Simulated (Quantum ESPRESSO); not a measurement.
# Zone-centre vibrations of PbI₂

PbI₂ (space group P3̄m1, No. 164); a = 4.466 Å and c = 6.777 Å. Zone-centre modes computed with LDA in Quantum ESPRESSO, at the computed lattice constants. Each line is drawn with a width of 4 cm⁻¹, chosen for the plot; the lines are those of transverse modes, and the longitudinal ones of polar modes lie higher.

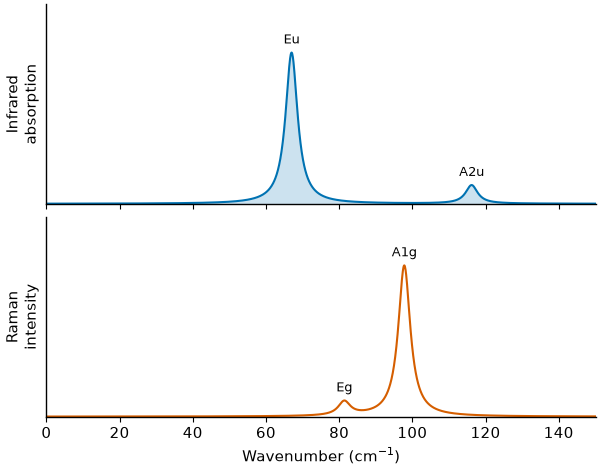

The primitive cell has three atoms, so there are 6 optical modes at the zone centre; they fall on four frequencies. In the infrared spectrum the Eu mode at 67.0 cm⁻¹ stands out. The strongest Raman line is the A1g one at 97.8 cm⁻¹. No mode appears in both spectra, as must be in a crystal with inversion symmetry.

| frequency (cm⁻¹) | modes | symmetry | infrared (strongest = 100) | Raman (strongest = 100) |
| --- | --- | --- | --- | --- |
| 67.0 | 2 | Eu | 100 | 0 |
| 81.4 | 2 | Eg | 0 | 9.2 |
| 97.8 | 1 | A1g | 0 | 100 |
| 116.2 | 1 | A2u | 12 | 0 |

Measured cost of this study's runs, whether or not they are used above (LDA, PbI2, 3 atoms, k-mesh 6×6×4, cutoff 62 Ry), on shared hosts:

| program | run | hardware | wall time |
| --- | --- | --- | --- |
| Quantum ESPRESSO's pw.x | SCF | 8 MPI ranks of Arm Neoverse V2 | 8.1 s |
| Quantum ESPRESSO's ph.x | phonons by linear response | 8 MPI ranks of Arm Neoverse V2 | 12 min |
| Quantum ESPRESSO's dynmat.x | zone-centre modes, IR and Raman | 1 thread of Arm Neoverse V2 | 0.48 s |

Each time is that of one step. Some steps read the files of earlier runs, which need not all be listed here.

[This study's Quantum ESPRESSO runs used a patched development version (8.0dev).]
